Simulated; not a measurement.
**C2H4InN: one molecule under many settings**

Aim: run C2H4InN under a spread of inputs, and see what each costs and gives.

The runs use an electronic-structure code, Gaussian basis; the settings change from run to run.

**1. The molecule**

The structure was relaxed beforehand with PBE0-D4 in a triple-zeta def2 set. In takes a core potential in def2 sets; no spin-orbit term is included.

8 atoms, charge 0, spin multiplicity 1.

Atoms are counted from 1 here; the program's logs count them from 0.

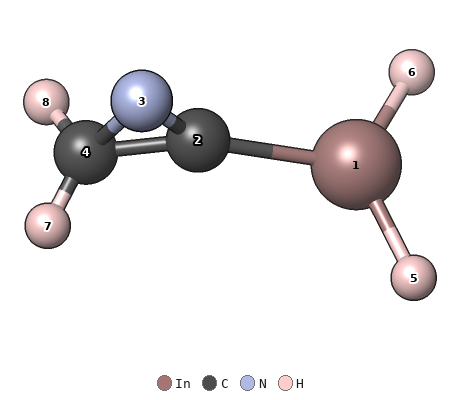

The structure; indium brown, carbon dark grey, nitrogen light blue, hydrogen pink; atoms are numbered from 1 in the order of the file.

**2. wPBEh/def2-TZVPP**

Input file in.yaml:

```yaml
crystal:
  periodic: [false, false, false]
  atoms:
    - {symbol: In, position_ang: [-0.954290, 1.598746, -0.192745]}
    - {symbol: C, position_ang: [0.375620, -0.039250, 0.166976]}
    - {symbol: N, position_ang: [1.501910, -0.334811, 0.639837]}
    - {symbol: C, position_ang: [0.698788, -1.475167, 0.094202]}
    - {symbol: H, position_ang: [-0.837163, 2.375133, -1.716268]}
    - {symbol: H, position_ang: [-2.096483, 1.956659, 1.033982]}
    - {symbol: H, position_ang: [1.037051, -1.912658, -0.841268]}
    - {symbol: H, position_ang: [0.274567, -2.168652, 0.815273]}
basis:
  gaussian: {orbitals: def2-TZVPP}
hamiltonian: {xc: {name: wPBEh}}
output: {forces: true}
```

On the command line:

```sh
$ dft run in.yaml --threads 2 --pin off --events-out ev --progress --plain --max-ram 4352MiB
```

Output:

```text
Functional definition: wPBEh
  name "wPBEh"
  cite "Heyd, Scuseria & Ernzerhof, J. Chem. Phys. 118, 8207 (2003) doi:10.1063/1.1564060"
  cite "Krukau, Vydrov, Izmaylov & Scuseria, J. Chem. Phys. 125, 224106 (2006) doi:10.1063/1.2404663"
  cite "Heyd & Scuseria, J. Chem. Phys. 120, 7274 (2004) doi:10.1063/1.1668634"
  cite "Ernzerhof & Perdew, J. Chem. Phys. 109, 3313 (1998) doi:10.1063/1.476928"
  cite "Perdew, Burke & Ernzerhof, Phys. Rev. Lett. 77, 3865 (1996) doi:10.1103/PhysRevLett.77.3865"
  parent pbe
  parameter a = 0.25
  parameter omega = 0.11/bohr
  exchange = wpbe_x - a*pbe_x_sr(omega) + a*exact_x_sr(omega)
  correlation = pbe_c
1232 factors; their error is unknown
105 factors; integrals over basis functions are off by at most 5.5e-7 eV
mean field evaluation 1: about -8790.5020 eV, gradient 5.3e1 eV
mean field evaluation 2: about -8746.6488 eV, gradient 1.2e2 eV
mean field evaluation 4: about -8796.7028 eV, gradient 1.6e1 eV
mean field evaluation 8: about -8797.2691 eV, gradient 1.6e-1 eV
mean field evaluation 16: about -8797.3148 eV, gradient 6.8e-4 eV
mean field -8797.31484162 eV, -323.2953573955 hartree, gradient 1.9e-5 eV, S^2 0.000000; 0 other end points of the search recorded, 0 dependent functions left out
the calculation of the forces begins
reference -8797.31489350 eV, -323.2953593020 hartree; 22, 22 occupied and 177, 177 virtual orbitals, 1232 factors
Total energy: -8797.31489350 eV, -323.2953593020 hartree
Atom 0 at    -0.954290     1.598746    -0.192745 Å, force    -0.013527     0.020631    -0.002952 eV/Å
Atom 1 at     0.375620    -0.039250     0.166976 Å, force     0.050565    -0.039440     0.018390 eV/Å
Atom 2 at     1.501910    -0.334811     0.639837 Å, force    -0.024828     0.007337    -0.010222 eV/Å
Atom 3 at     0.698788    -1.475167     0.094202 Å, force    -0.000172    -0.038150    -0.009692 eV/Å
Atom 4 at    -0.837163     2.375133    -1.716268 Å, force    -0.001400     0.008135    -0.012931 eV/Å
Atom 5 at    -2.096483     1.956659     1.033982 Å, force    -0.011764     0.004901     0.009005 eV/Å
Atom 6 at     1.037051    -1.912658    -0.841268 Å, force    -0.013813     0.012875     0.035849 eV/Å
Atom 7 at     0.274567    -2.168652     0.815273 Å, force     0.014939     0.023711    -0.027448 eV/Å
Dipole moment:    -0.474237     0.162486    -0.193293 e Å
```

Wall time 6.5 s (2 threads of Arm Neoverse V1, shared host); peak memory 0.46 GiB.

Largest force 0.067 eV/Å, dipole 2.58 D.

**3. r2SCANh/def2-SVP**

Set apart from the defaults: unrestricted orbitals, D3(BJ) with three-body dispersion.

Edit in.yaml of step 2 so:

```diff
@@ -12,4 +12,5 @@
 basis:
-  gaussian: {orbitals: def2-TZVPP}
-hamiltonian: {xc: {name: wPBEh}}
+  gaussian: {orbitals: def2-SVP}
+magnetization: {spin_polarized: true, initial_magnetization: 0}
+hamiltonian: {xc: {name: r2SCANh}, dispersion: d3bjatm}
 output: {forces: true}
```

Launched as before.

Output:

```text
Functional definition: r2SCANh
  name "r2SCANh"
  cite "Bursch, Neugebauer, Ehlert & Grimme, J. Chem. Phys. 156, 134105 (2022) doi:10.1063/5.0086040"
  cite "Furness, Kaplan, Ning, Perdew & Sun, J. Phys. Chem. Lett. 11, 8208 (2020) doi:10.1021/acs.jpclett.0c02405"
  cite "Furness, Kaplan, Ning, Perdew & Sun, J. Phys. Chem. Lett. 11, 9248 (2020) doi:10.1021/acs.jpclett.0c03077"
  parent r2scan
  parameter a = 0.1
  parameter k0 = 0.174
  parameter k1 = 0.065
  parameter a1 = 4.9479
  exchange = (1 - a)*r2scan_x(k0 = k0, k1 = k1, a1 = a1) + a*exact_x
  correlation = r2scan_c
978 factors; integrals over basis functions are off by at most 1.1e-3 eV
mean field evaluation 1: about -8791.4352 eV, gradient 2.9e1 eV
mean field evaluation 2: about -8759.5064 eV, gradient 7.1e1 eV
mean field evaluation 4: about -8795.6851 eV, gradient 9.2e0 eV
mean field evaluation 8: about -8796.1392 eV, gradient 6.4e-2 eV
mean field evaluation 16: about -8796.1392 eV, gradient 8.1e-6 eV
mean field -8796.13924762 eV, -323.2521551125 hartree, gradient 8.1e-6 eV, S^2 0.000000; 0 other end points of the search recorded, 0 dependent functions left out
the calculation of the forces begins
reference -8796.13926377 eV, -323.2521557063 hartree; 22, 22 occupied and 66, 66 virtual orbitals, 978 factors
Total energy: -8796.18134284 eV, -323.2537020834 hartree
Atom 0 at    -0.954290     1.598746    -0.192745 Å, force    -0.076957     0.119526    -0.016970 eV/Å
Atom 1 at     0.375620    -0.039250     0.166976 Å, force    -0.277610     0.076717    -0.114675 eV/Å
Atom 2 at     1.501910    -0.334811     0.639837 Å, force     0.381417    -0.060756     0.166266 eV/Å
Atom 3 at     0.698788    -1.475167     0.094202 Å, force     0.026595     0.218797     0.042146 eV/Å
Atom 4 at    -0.837163     2.375133    -1.716268 Å, force     0.000793     0.016642    -0.041690 eV/Å
Atom 5 at    -2.096483     1.956659     1.033982 Å, force    -0.032662     0.005756     0.030653 eV/Å
Atom 6 at     1.037051    -1.912658    -0.841268 Å, force     0.104397    -0.150240    -0.282644 eV/Å
Atom 7 at     0.274567    -2.168652     0.815273 Å, force    -0.125973    -0.226441     0.216914 eV/Å
Dipole moment:    -0.471924     0.169388    -0.191165 e Å
```

Run time: 6.5 s. Hardware: 2 threads of Arm Neoverse V1, shared host; peak memory 0.37 GiB.

Largest force 0.420 eV/Å, dipole 2.58 D, ⟨S²⟩ 0.000.

**4. revPBE0/def2-mTZVPP**

Options: D4 dispersion, high accuracy.

Edit in.yaml of step 3 so:

```diff
@@ -12,5 +12,5 @@
 basis:
-  gaussian: {orbitals: def2-SVP}
-magnetization: {spin_polarized: true, initial_magnetization: 0}
-hamiltonian: {xc: {name: r2SCANh}, dispersion: d3bjatm}
+  gaussian: {orbitals: def2-mTZVPP}
+hamiltonian: {xc: {name: revPBE0}, dispersion: d4}
+accuracy: high
 output: {forces: true}
```

Same command.

Output:

```text
Functional definition: revPBE0
  name "revPBE0"
  cite "Zhang & Yang, Phys. Rev. Lett. 80, 890 (1998) doi:10.1103/PhysRevLett.80.890"
  cite "Adamo & Barone, J. Chem. Phys. 110, 6158 (1999) doi:10.1063/1.478522"
  cite "Perdew, Burke & Ernzerhof, Phys. Rev. Lett. 77, 3865 (1996) doi:10.1103/PhysRevLett.77.3865"
  parameter a = 0.25
  parameter kappa = 1.245
  parameter beta = 0.06672455060314922
  exchange = (1 - a)*pbe_x(kappa = kappa, mu = beta*pi^2/3) + a*exact_x
  correlation = pbe_c(beta = beta)
2571 factors; integrals over basis functions are off by at most 3.5e-9 eV
mean field evaluation 1: about -8794.5718 eV, gradient 4.9e1 eV
mean field evaluation 2: about -8762.9920 eV, gradient 1.1e2 eV
mean field evaluation 4: about -8799.9246 eV, gradient 1.4e1 eV
mean field evaluation 8: about -8800.5147 eV, gradient 1.1e0 eV
mean field evaluation 16: about -8800.5173 eV, gradient 2.0e-4 eV
mean field -8800.51727817 eV, -323.4130447681 hartree, gradient 8.8e-9 eV, S^2 0.000000; 0 other end points of the search recorded, 0 dependent functions left out
the calculation of the forces begins
reference -8800.51728326 eV, -323.4130449550 hartree; 22, 22 occupied and 96, 96 virtual orbitals, 2571 factors
Total energy: -8800.86665639 eV, -323.4258841806 hartree
Atom 0 at    -0.954290     1.598746    -0.192745 Å, force    -0.073014     0.099896    -0.018127 eV/Å
Atom 1 at     0.375620    -0.039250     0.166976 Å, force    -0.111323    -0.009457    -0.051471 eV/Å
Atom 2 at     1.501910    -0.334811     0.639837 Å, force     0.288511     0.084881     0.146003 eV/Å
Atom 3 at     0.698788    -1.475167     0.094202 Å, force    -0.074471    -0.169180    -0.064142 eV/Å
Atom 4 at    -0.837163     2.375133    -1.716268 Å, force     0.001658     0.025426    -0.043759 eV/Å
Atom 5 at    -2.096483     1.956659     1.033982 Å, force    -0.034598     0.013591     0.034736 eV/Å
Atom 6 at     1.037051    -1.912658    -0.841268 Å, force     0.014144    -0.018965    -0.028444 eV/Å
Atom 7 at     0.274567    -2.168652     0.815273 Å, force    -0.010907    -0.026192     0.025204 eV/Å
Dipole moment:    -0.476316     0.164762    -0.193908 e Å
```

It took 10 s on 2 threads of Arm Neoverse V1, shared host; peak memory 0.49 GiB.

Largest force 0.334 eV/Å, dipole 2.59 D.

**5. PBE0-DH/def2-TZVPP**

Options: charge +1, multiplicity 2.

Edit in.yaml of step 4 so:

```diff
@@ -12,5 +12,5 @@
 basis:
-  gaussian: {orbitals: def2-mTZVPP}
-hamiltonian: {xc: {name: revPBE0}, dispersion: d4}
-accuracy: high
-output: {forces: true}
+  gaussian: {orbitals: def2-TZVPP}
+total_charge: 1
+magnetization: {spin_polarized: true, initial_magnetization: 1}
+hamiltonian: {xc: {name: PBE0-DH}}
```

Same command.

Output:

```text
Functional definition: PBE0-DH
  name "PBE0-DH"
  cite "Brémond & Adamo, J. Chem. Phys. 135, 024106 (2011) doi:10.1063/1.3604569"
  cite "Perdew, Burke & Ernzerhof, Phys. Rev. Lett. 77, 3865 (1996) doi:10.1103/PhysRevLett.77.3865"
  parameter a = 1/2
  parameter c = 1/8
  exchange = (1 - a)*pbe_x + a*exact_x
  correlation = (1 - c)*pbe_c + c*(mp2_os + mp2_ss)
1376 factors; integrals over basis functions are off by at most 8.2e-4 eV
mean field evaluation 1: about -8763.4227 eV, gradient 5.5e1 eV
mean field evaluation 2: about -8763.5569 eV, gradient 5.5e1 eV
mean field evaluation 4: about -8778.5148 eV, gradient 1.8e1 eV
mean field evaluation 8: about -8782.6046 eV, gradient 1.7e0 eV
mean field evaluation 16: about -8782.6426 eV, gradient 2.2e-2 eV
mean field evaluation 32: about -8782.6426 eV, gradient 4.6e-5 eV
mean field evaluation 64: about -8759.0744 eV, gradient 3.4e1 eV
mean field evaluation 96: about -8782.6361 eV, gradient 4.0e-1 eV
mean field -8782.64257443 eV, -322.7561615214 hartree, gradient 7.7e-6 eV, S^2 0.764514; 4 other end points of the search recorded, 0 dependent functions left out
7 core orbitals not correlated: weight in the atoms' cores, before any rotation towards them, 1.000 or more for the frozen orbitals, at most 0.000 for the correlated occupied ones
reference -8782.64259612 eV, -322.7561623185 hartree; 15, 14 occupied and 177, 178 virtual orbitals, 1376 factors
second order -25.95840752 eV of doubles, -0.00000000 eV of singles
Total energy: -8785.88739706 eV, -322.8754065536 hartree
```

Wall time 29 s (2 threads of Arm Neoverse V1, shared host); peak memory 0.75 GiB.

⟨S²⟩ 0.765.

[end of part 1 of 2]
